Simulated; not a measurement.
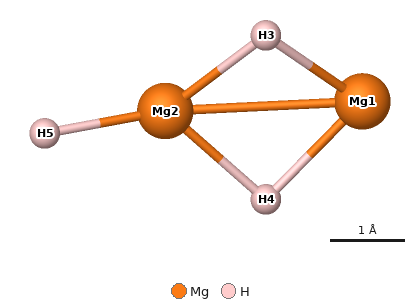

*The structure (ball-and-stick view, seen at a tilt; atoms are numbered from 1 in the order of the input). Sticks mark near contacts.*

# Run report: Mg2H3 (charge −1), single-point calculation

Mg2H3, charge −1, multiplicity 3, computed with UKS BHLYP-D4/def2-TZVPD.

The geometry comes from this level: PBE-D4/def2-TZVPD.

Input file:
```yaml
crystal:
  periodic: [false, false, false]
  atoms:
    - {symbol: Mg, position_ang: [-0.775218, 1.171710, -1.390377]}
    - {symbol: Mg, position_ang: [0.042186, -0.580415, 0.507766]}
    - {symbol: H, position_ang: [-0.594939, 1.215151, 0.506859]}
    - {symbol: H, position_ang: [0.388174, -0.337841, -1.350060]}
    - {symbol: H, position_ang: [0.939787, -1.468605, 1.725821]}
basis:
  gaussian: {orbitals: def2-TZVPD, initial_orbitals: start.molden}
total_charge: -1
magnetization: {spin_polarized: true, initial_magnetization: 2}
hamiltonian: {xc: {name: BHLYP}, dispersion: d4}
scf: {omitted_lower_state_checks: [starts]}
output: {orbitals: {seedname: orbitals}}
```

Hardware: 4 threads of Arm Neoverse V1, 23 GiB of memory available, shared host.

Command:
```bash
dft run in.yaml --threads 4 --pin off --events-out ev --progress --plain --max-ram 3916MiB
```

What the program printed:
```
Functional definition: BHLYP
  name "BHLYP"
  cite "Becke, J. Chem. Phys. 98, 1372 (1993) doi:10.1063/1.464304"
  cite "Becke, Phys. Rev. A 38, 3098 (1988) doi:10.1103/PhysRevA.38.3098"
  cite "Lee, Yang & Parr, Phys. Rev. B 37, 785 (1988) doi:10.1103/PhysRevB.37.785"
  parameter a = 0.5
  exchange = (1 - a)*b88_x + a*exact_x
  correlation = lyp_c
these checks for a lower state are left out or cut short: starts
805 factors; their error is unknown
mean field evaluation 1: about -10936.4333 eV, gradient 3.9e0 eV
mean field evaluation 2: about -10936.4714 eV, gradient 6.9e-2 eV
mean field evaluation 4: about -10936.6567 eV, gradient 4.5e-4 eV
mean field -10936.65669709 eV, -401.9147204857 hartree, gradient 2.0e-5 eV, S^2 2.001374; 0 other end points of the search recorded, 0 dependent functions left out
reference -10936.65684211 eV, -401.9147258152 hartree; 15, 13 occupied and 82, 84 virtual orbitals, 805 factors
Total energy: -10936.89452240 eV, -401.9234604047 hartree
Checks for a lower state left out: starts
```

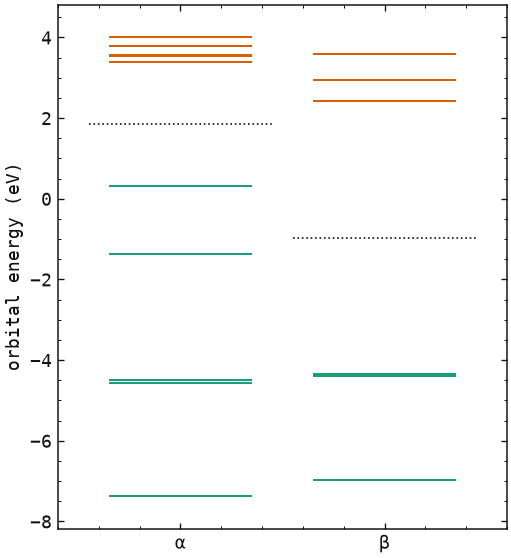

*Orbital energies near the frontier for α and β spins; the dotted line parts filled from empty levels, and levels within 0.02 eV of each other stand side by side.*

α: highest filled 0.32 eV, lowest empty 3.39 eV, 3.07 eV apart; β: highest filled −4.35 eV, lowest empty 2.42 eV, 6.77 eV apart.

Results in brief:

- outcome: converged
- total energy: −10936.8945 eV
- mean-field energy: −10936.6568 eV
- dispersion energy: −0.2377 eV
- ⟨S²⟩: 2.001
- SCF solution under orbital rotations: stable
- HOMO (either spin): 0.32 eV
- LUMO (either spin): 2.42 eV
- wall time: 1.1 s (CPU time 3.8 s)
- peak memory: 0.2 GiB

Notes:

The highest filled orbital lies above zero: either the extra electron isn't bound at this level, or the self-interaction error of the functional lifts the level.
